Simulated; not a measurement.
# Geometry relaxation of W$_{2}$Si$_{5}$ (part 1 of 2)

- system: W$_{2}$Si$_{5}$ (slab, 7 atoms in the cell)
- method: DFT PBEsol, scalar-relativistic, plane waves, PAW, no spin polarisation

The structure derives from an entry of the Crystallography Open Database. The input holds or restrains some coordinates. Forces given for the steps count only the free coordinates. It belongs to a series of runs on one base structure; here: Si put at a top W site. Figures and captions count atoms from 1; the log counts them from 0 in places.

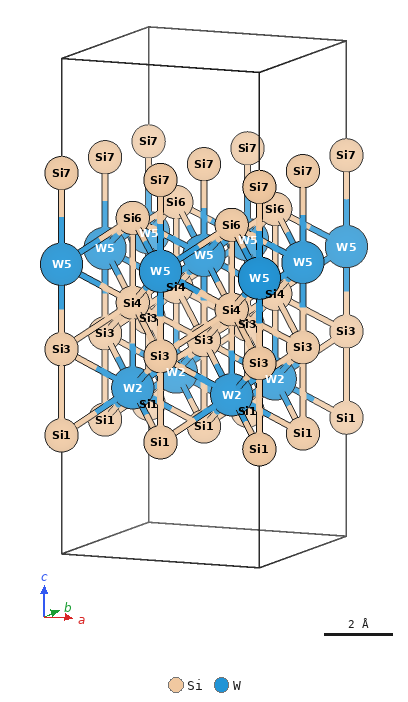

The starting structure (ball-and-stick view of the 2 × 2 repeat of the cell, with the vacuum cut short, seen slightly off an axis; atoms are numbered from 1 in the order of the input). An atom can appear more than once, as a periodic image.

### The input
```yaml
crystal:
  lattice:
    - [3.2024995635, 0.0, 0.0]
    - [0.0, 3.2024995635, 0.0]
    - [0.0, 0.0, 25.4948902206]
  atoms:
    - { symbol: Si, position: [0.0, 0.0, 0.3334001412] }
    - { symbol: W, position: [0.5, 0.5, 0.3841362679] }
    - { symbol: Si, position: [0.0, 0.0, 0.4348723945] }
    - { symbol: Si, position: [0.5, 0.5, 0.4844341095] }
    - { symbol: W, position: [0.0, 0.0, 0.5348591195] }
    - { symbol: Si, position: [0.5, 0.5, 0.5841633354] }
    - { symbol: Si, position: [0.0, 0.0, 0.6422141835] }
basis:
  ecutwfc: 420
kpoints:
  mp_grid: { grid: [9, 9, 1] }
hamiltonian:
  xc: pbesol
scf:
  occupations: { method: gaussian, width: 0.1 }
output:
  forces: true
  eigenvalues: true
  write_density: true
  write_potential: true
  elf: true
  volumetric_format: npy
relax:
  adjacent_minimum: "off"
  f_tol: 0.03
  max_steps: 70
  constraints: [{ sites: [0, 1, 2] }]
efield:
  axis: 3
  dipole_correction: true
  ramp_width: 0.04
```

Command:
```bash
dft run input.yaml --threads 2 --pin off --max-ram 5120MiB --backend cpu --events-out ev --progress --plain --runs-dir out
```

### The program's output
```
Engine: dft, x86_64-unknown-linux-gnu
Pseudopotentials: kind: paw
Pseudopotential: Si, paw, valence charge 4, recommended cutoff 420 eV (normal), Si.paw
Pseudopotential: W, paw, valence charge 14, recommended cutoff 420 eV (normal), W.paw
Functional definition: PBEsol
  exchange = pbesol_x
  correlation = pbesol_c
Crystal: 7 atoms, lattice volume = 261.476 Å³
Basis set: ecut = 420 eV, 5133 PW (Γ), exchange–correlation on 48×48×360 points (8 copies of the dense FFT grid, shifted against one another)
Bands: 31, of which v1, the nominal top of the filled ones, is band 24 counted from 1 (23 counted from 0)
Symmetry: 8 space group operations
Space group: P4mm (ITA 99), of the structure as read, at distance tolerance 6.4e-5 Å
k-points: 15 of 81
Non-local potential: Si, projectors of the file, l = 0: 2, l = 1: 2, l = 2: 2
Non-local potential: W, projectors of the file, l = 0: 3, l = 1: 2, l = 2: 2, l = 3: 1
PAW form: soft (Blöchl's): semilocal exchange-correlation on the pseudo side does not see the compensation charge
PAW frozen core: Si, regenerated for the run's functional, and the local potential with it (the file was generated under x = pbe(κ = 0.804, μ = 0.2195149727645171), c = pbe(β = 0.06672455060314922))
PAW frozen core: W, regenerated for the run's functional, and the local potential with it (the file was generated under x = pbe(κ = 0.804, μ = 0.2195149727645171), c = pbe(β = 0.06672455060314922))
PAW one-centre angular grid: Si, 110 points (default); XC on 64 Gauss nodes
PAW one-centre angular grid: W, 590 points (default); XC on 64 Gauss nodes
Initial density: superposition of atomic densities (neutral atoms: chi_scale 0, normalization atom), corrected by the library's trained network
Initial wavefunctions: pseudopotential atomic-orbital guess
Functional: x = pbesol(κ = 0.804, μ = 0.12345679012345678), c = pbesol(β = 0.046)
SCF iter   1: F=—  HF=-23619.871737 eV  |F-HF|=—  |Δ(HF+E_count)|=         —  Δρ=5.04e-3  dr2=1.09e0  ethr=1.77e-3  p=0.004 e·Å  D=2.50e-3 V/Å  ΔV_dip=-0.06 eV  dr2_dipole=2.29e-1  V_vac-E_F(+/−)=5.14/5.21 eV  ⟨swp⟩=10.7  Hψ=3086  notcnv=0
efield: sawtooth ramp at fractional position 0.9678 (placed from the atoms, in the widest stretch of the axis that holds none; the zero of the levels goes with the place), width 0.0400; the density the first Hamiltonian is built on has a dipole p = 0.004 e·Å; the dipole correction subtracts the counter field D = 2.50e-3 V/Å, which shifts the + side's vacuum level by -0.06 eV against the − side's; the planar-averaged density in the ramp window peaks in size at 1.4e-5 e/Å³
preconditioner: auto → LDOS  [insulator: Δε(μ)=0.114 eV  Ē_g=6.950 eV  σ=0.100 eV  W_gap=0.58  n_scr=36 (ndim 8)  ℏωp=13.0 eV  f_vac=0.544  D(μ)=2.59/eV (n_scr^D=10)  ε∞_Penn≈4.5  β→1.0]
SCF iter   2: F=—  HF=-23619.842107 eV  |F-HF|=—  |Δ(HF+E_count)|=   2.96e-2  Δρ=3.13e-3  dr2=3.79e-1  ethr=1.77e-3  p=-0.024 e·Å  D=-1.65e-2 V/Å  ΔV_dip=0.42 eV  dr2_dipole=3.89e-2  V_vac-E_F(+/−)=4.99/4.57 eV  ⟨swp⟩=2.8  Hψ=669  notcnv=0  defer=22
SCF iter   3: F=—  HF=-23619.822253 eV  |F-HF|=—  |Δ(HF+E_count)|=   1.99e-2  Δρ=5.44e-4  dr2=1.69e-3  ethr=7.89e-4  p=-0.028 e·Å  D=-1.92e-2 V/Å  ΔV_dip=0.49 eV  dr2_dipole=1.21e-4  V_vac-E_F(+/−)=5.14/4.65 eV  ⟨swp⟩=2.1  Hψ=506  notcnv=0  defer=22
SCF iter   4: F=—  HF=-23619.824314 eV  |F-HF|=—  |Δ(HF+E_count)|=   2.06e-3  Δρ=2.54e-4  dr2=2.45e-3  ethr=3.51e-6  p=-0.031 e·Å  D=-2.15e-2 V/Å  ΔV_dip=0.55 eV  dr2_dipole=2.69e-7  V_vac-E_F(+/−)=5.16/4.61 eV  ⟨swp⟩=3.3  Hψ=956  notcnv=0  defer=22
SCF iter   5: F=—  HF=-23619.824152 eV  |F-HF|=—  |Δ(HF+E_count)|=   1.62e-4  Δρ=8.90e-5  dr2=1.13e-4  ethr=3.51e-6  p=-0.031 e·Å  D=-2.13e-2 V/Å  ΔV_dip=0.54 eV  dr2_dipole=1.98e-6  V_vac-E_F(+/−)=5.14/4.60 eV  ⟨swp⟩=2.1  Hψ=579  notcnv=0  defer=22
SCF iter   6: F=-23619.824146 eV  HF=-23619.824151 eV  |F-HF|=5.72e-6  |Δ(HF+E_count)|=   5.14e-7  Δρ=3.06e-5  dr2=8.40e-6  ethr=4.69e-8  p=-0.031 e·Å  D=-2.15e-2 V/Å  ΔV_dip=0.55 eV  dr2_dipole=1.23e-7  V_vac-E_F(+/−)=5.14/4.59 eV  ⟨swp⟩=26.9  Hψ=5858  notcnv=0
SCF 1 converged in 6 iterations: F = -23619.824146 eV  dr2 = 8.40e-6
  greatest PAW one-centre occupation: 1.000 electrons in one spin orbital (limit 2), on the W atom at site 1 (counted from 0), in its partial waves of l = 0
relax step   1: F+E_penalty+E_count = -23619.82414565 eV  Δ(F+E_penalty+E_count) = +0.000e0 eV  max|allowed force component| = 9.554e-1 eV/Å  Δτ_max = 0.0000 Å  (6 SCF iters, dr2 threshold 2.25e-5 eV, accepted)
Initial density: handed on by an earlier stage of this run
Initial wavefunctions: those handed on with the density
iter 1 solved again at ethr=4.17e-4 eV; its pass at ethr=3.10e-3 eV (dr2=2.00e-1 eV) is discarded
SCF iter   1: F=—  HF=-23619.904775 eV  |F-HF|=—  |Δ(HF+E_count)|=         —  Δρ=3.24e-3  dr2=2.10e-1  ethr=4.17e-4  p=-0.031 e·Å  D=-2.15e-2 V/Å  ΔV_dip=0.55 eV  dr2_dipole=2.83e-2  V_vac-E_F(+/−)=5.12/4.57 eV  ⟨swp⟩=2.1  Hψ=1774  notcnv=0  defer=23
efield: sawtooth ramp at fractional position 0.9678 (handed on by an earlier solve), width 0.0400; the density the first Hamiltonian is built on has a dipole p = -0.031 e·Å; the dipole correction subtracts the counter field D = -2.15e-2 V/Å, which shifts the + side's vacuum level by +0.55 eV against the − side's; the planar-averaged density in the ramp window peaks in size at 2.3e-6 e/Å³
preconditioner: auto → LDOS  [metal: Δε(μ)=0.086 eV  Ē_g=6.893 eV  σ=0.100 eV  W_gap=0.45  n_scr=36 (ndim 8)  ℏωp=13.0 eV  f_vac=0.544  D(μ)=4.45/eV (n_scr^D=14)  β→1.0]
SCF iter   2: F=—  HF=-23619.890204 eV  |F-HF|=—  |Δ(HF+E_count)|=   1.46e-2  Δρ=1.45e-3  dr2=1.58e-2  ethr=4.17e-4  p=-0.030 e·Å  D=-2.10e-2 V/Å  ΔV_dip=0.54 eV  dr2_dipole=1.16e-4  V_vac-E_F(+/−)=5.11/4.57 eV  ⟨swp⟩=2.1  Hψ=688  notcnv=0  defer=23
SCF iter   3: F=—  HF=-23619.887655 eV  |F-HF|=—  |Δ(HF+E_count)|=   2.55e-3  Δρ=5.96e-4  dr2=5.64e-3  ethr=3.30e-5  p=-0.033 e·Å  D=-2.30e-2 V/Å  ΔV_dip=0.59 eV  dr2_dipole=2.16e-4  V_vac-E_F(+/−)=5.17/4.59 eV  ⟨swp⟩=2.6  Hψ=797  notcnv=0  defer=23
SCF iter   4: F=—  HF=-23619.887029 eV  |F-HF|=—  |Δ(HF+E_count)|=   6.26e-4  Δρ=2.43e-4  dr2=1.13e-3  ethr=1.17e-5  p=-0.033 e·Å  D=-2.27e-2 V/Å  ΔV_dip=0.58 eV  dr2_dipole=7.30e-5  V_vac-E_F(+/−)=5.16/4.58 eV  ⟨swp⟩=1.6  Hψ=570  notcnv=0  defer=23
SCF iter   5: F=-23619.886960 eV  HF=-23619.886978 eV  |F-HF|=1.80e-5  |Δ(HF+E_count)|=   5.04e-5  Δρ=4.35e-5  dr2=2.03e-5  ethr=1.19e-7  p=-0.032 e·Å  D=-2.25e-2 V/Å  ΔV_dip=0.57 eV  dr2_dipole=3.02e-6  V_vac-E_F(+/−)=5.16/4.58 eV  ⟨swp⟩=26.1  Hψ=6285  notcnv=0
SCF 2 converged in 5 iterations: F = -23619.886960 eV  dr2 = 2.03e-5
relax step   2: F+E_penalty+E_count = -23619.88696023 eV  Δ(F+E_penalty+E_count) = -6.281e-2 eV  max|allowed force component| = 2.987e-1 eV/Å  Δτ_max = 0.1040 Å  (5 SCF iters, dr2 threshold 5.70e-5 eV, accepted)
SCF iter   1: F=—  HF=-23619.897466 eV  |F-HF|=—  |Δ(HF+E_count)|=         —  Δρ=1.14e-3  dr2=2.46e-2  ethr=7.10e-4  p=-0.032 e·Å  D=-2.25e-2 V/Å  ΔV_dip=0.57 eV  dr2_dipole=5.07e-3  V_vac-E_F(+/−)=5.16/4.58 eV  ⟨swp⟩=2.5  Hψ=937  notcnv=0  defer=24
efield: sawtooth ramp at fractional position 0.9678 (handed on by an earlier solve), width 0.0400; the density the first Hamiltonian is built on has a dipole p = -0.032 e·Å; the dipole correction subtracts the counter field D = -2.25e-2 V/Å, which shifts the + side's vacuum level by +0.57 eV against the − side's; the planar-averaged density in the ramp window peaks in size at 2.3e-6 e/Å³
preconditioner: auto → LDOS  [metal: Δε(μ)=0.048 eV  Ē_g=6.893 eV  σ=0.100 eV  W_gap=0.26  n_scr=36 (ndim 8)  ℏωp=13.0 eV  f_vac=0.545  D(μ)=5.04/eV (n_scr^D=14)  β→1.0]
SCF iter   2: F=—  HF=-23619.895491 eV  |F-HF|=—  |Δ(HF+E_count)|=   1.98e-3  Δρ=5.32e-4  dr2=2.12e-3  ethr=5.13e-5  p=-0.033 e·Å  D=-2.25e-2 V/Å  ΔV_dip=0.57 eV  dr2_dipole=3.63e-4  V_vac-E_F(+/−)=5.15/4.58 eV  ⟨swp⟩=2.0  Hψ=804  notcnv=0  defer=23
SCF iter   3: F=—  HF=-23619.895398 eV  |F-HF|=—  |Δ(HF+E_count)|=   9.28e-5  Δρ=2.59e-4  dr2=8.39e-4  ethr=4.43e-6  p=-0.034 e·Å  D=-2.33e-2 V/Å  ΔV_dip=0.59 eV  dr2_dipole=2.80e-5  V_vac-E_F(+/−)=5.18/4.58 eV  ⟨swp⟩=2.1  Hψ=684  notcnv=0  defer=23
SCF iter   4: F=—  HF=-23619.895293 eV  |F-HF|=—  |Δ(HF+E_count)|=   1.05e-4  Δρ=6.96e-5  dr2=5.25e-5  ethr=1.75e-6  p=-0.033 e·Å  D=-2.31e-2 V/Å  ΔV_dip=0.59 eV  dr2_dipole=4.29e-6  V_vac-E_F(+/−)=5.17/4.58 eV  ⟨swp⟩=2.5  Hψ=742  notcnv=0  defer=23
SCF iter   5: F=—  HF=-23619.895286 eV  |F-HF|=—  |Δ(HF+E_count)|=   7.20e-6  Δρ=2.50e-5  dr2=7.02e-6  ethr=1.09e-7  p=-0.033 e·Å  D=-2.31e-2 V/Å  ΔV_dip=0.59 eV  dr2_dipole=5.13e-7  V_vac-E_F(+/−)=5.17/4.58 eV  ⟨swp⟩=3.0  Hψ=768  notcnv=0  defer=23
SCF iter   6: F=-23619.895287 eV  HF=-23619.895287 eV  |F-HF|=3.79e-7  |Δ(HF+E_count)|=   1.02e-6  Δρ=7.88e-6  dr2=1.95e-7  ethr=1.16e-8  p=-0.033 e·Å  D=-2.31e-2 V/Å  ΔV_dip=0.59 eV  dr2_dipole=1.30e-8  V_vac-E_F(+/−)=5.17/4.58 eV  ⟨swp⟩=24.4  Hψ=5184  notcnv=0
SCF 3 converged in 6 iterations: F = -23619.895287 eV  dr2 = 1.95e-7
relax step   3: F+E_penalty+E_count = -23619.89528719 eV  Δ(F+E_penalty+E_count) = -8.327e-3 eV  max|allowed force component| = 3.784e-2 eV/Å  Δτ_max = 0.0342 Å  (6 SCF iters, dr2 threshold 5.58e-6 eV, accepted)
SCF iter   1: F=—  HF=-23619.895462 eV  |F-HF|=—  |Δ(HF+E_count)|=         —  Δρ=2.49e-4  dr2=6.55e-4  ethr=2.45e-5  p=-0.033 e·Å  D=-2.31e-2 V/Å  ΔV_dip=0.59 eV  dr2_dipole=3.67e-6  V_vac-E_F(+/−)=5.17/4.58 eV  ⟨swp⟩=2.0  Hψ=876  notcnv=0  defer=9
efield: sawtooth ramp at fractional position 0.9678 (handed on by an earlier solve), width 0.0400; the density the first Hamiltonian is built on has a dipole p = -0.033 e·Å; the dipole correction subtracts the counter field D = -2.31e-2 V/Å, which shifts the + side's vacuum level by +0.59 eV against the − side's; the planar-averaged density in the ramp window peaks in size at 2.1e-6 e/Å³
preconditioner: auto → LDOS  [metal: Δε(μ)=0.034 eV  Ē_g=6.887 eV  σ=0.100 eV  W_gap=0.19  n_scr=36 (ndim 8)  ℏωp=13.0 eV  f_vac=0.545  D(μ)=4.95/eV (n_scr^D=14)  β→1.0]
SCF iter   2: F=—  HF=-23619.895383 eV  |F-HF|=—  |Δ(HF+E_count)|=   7.90e-5  Δρ=9.29e-5  dr2=6.86e-5  ethr=1.36e-6  p=-0.033 e·Å  D=-2.29e-2 V/Å  ΔV_dip=0.58 eV  dr2_dipole=1.09e-5  V_vac-E_F(+/−)=5.16/4.58 eV  ⟨swp⟩=2.0  Hψ=788  notcnv=0  defer=9
SCF iter   3: F=—  HF=-23619.895407 eV  |F-HF|=—  |Δ(HF+E_count)|=   2.40e-5  Δρ=3.70e-5  dr2=1.71e-5  ethr=1.43e-7  p=-0.033 e·Å  D=-2.30e-2 V/Å  ΔV_dip=0.59 eV  dr2_dipole=3.07e-7  V_vac-E_F(+/−)=5.17/4.58 eV  ⟨swp⟩=2.0  Hψ=637  notcnv=0  defer=9
SCF iter   4: F=—  HF=-23619.895407 eV  |F-HF|=—  |Δ(HF+E_count)|=   7.14e-7  Δρ=1.15e-5  dr2=1.53e-6  ethr=3.57e-8  p=-0.033 e·Å  D=-2.29e-2 V/Å  ΔV_dip=0.59 eV  dr2_dipole=3.04e-7  V_vac-E_F(+/−)=5.16/4.58 eV  ⟨swp⟩=2.1  Hψ=641  notcnv=0  defer=9
SCF iter   5: F=—  HF=-23619.895407 eV  |F-HF|=—  |Δ(HF+E_count)|=   8.75e-9  Δρ=3.97e-6  dr2=1.30e-7  ethr=3.20e-9  p=-0.033 e·Å  D=-2.30e-2 V/Å  ΔV_dip=0.59 eV  dr2_dipole=3.78e-8  V_vac-E_F(+/−)=5.17/4.58 eV  ⟨swp⟩=2.9  Hψ=815  notcnv=0  defer=9
SCF iter   6: F=-23619.895407 eV  HF=-23619.895407 eV  |F-HF|=2.35e-8  |Δ(HF+E_count)|=   9.52e-8  Δρ=1.24e-6  dr2=7.97e-9  ethr=2.08e-10  p=-0.033 e·Å  D=-2.30e-2 V/Å  ΔV_dip=0.59 eV  dr2_dipole=6.40e-10  V_vac-E_F(+/−)=5.17/4.58 eV  ⟨swp⟩=19.3  Hψ=4336  notcnv=0
SCF 4 converged in 6 iterations: F = -23619.895407 eV  dr2 = 7.97e-9
relax step   4: F+E_penalty+E_count = -23619.89540686 eV  Δ(F+E_penalty+E_count) = -1.197e-4 eV  max|allowed force component| = 1.010e-2 eV/Å  Δτ_max = 0.0081 Å  (6 SCF iters, accepted)
```

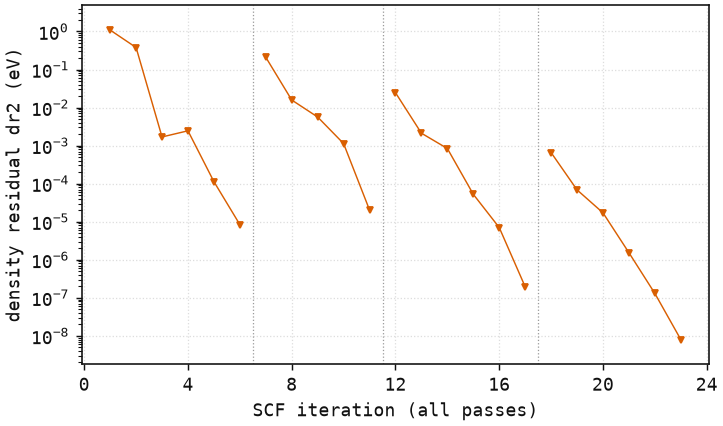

Convergence of the self-consistent field: density residual dr2 against the SCF iteration. The dotted lines part the SCF passes of the relaxation: geometry steps, rejected trials and re-solves on a re-selected basis. The passes take 6, 5, 6 and 6 iterations.

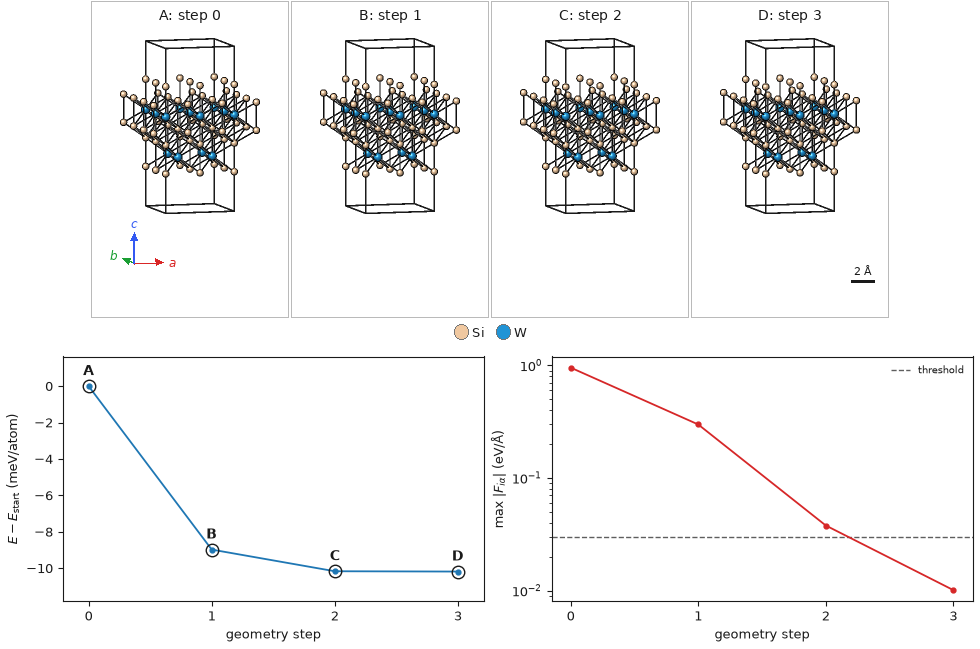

Frames of the restrained relaxation (ball-and-stick view of the 2 × 2 repeat of the cell, with the vacuum cut short, with bonded neighbours outside it, seen slightly off an axis) above the curves, on which the letters mark them (the first geometry is step 0 here and step 1 in the log).

Timing: the PBEsol relaxation behind this (7 atoms in its input) needed 15 s of wall time on 2 threads of Intel Xeon 6975P-C (Granite Rapids), with a peak memory of 0.54 GiB. The host was shared, so the time is rough. The program was a development build.
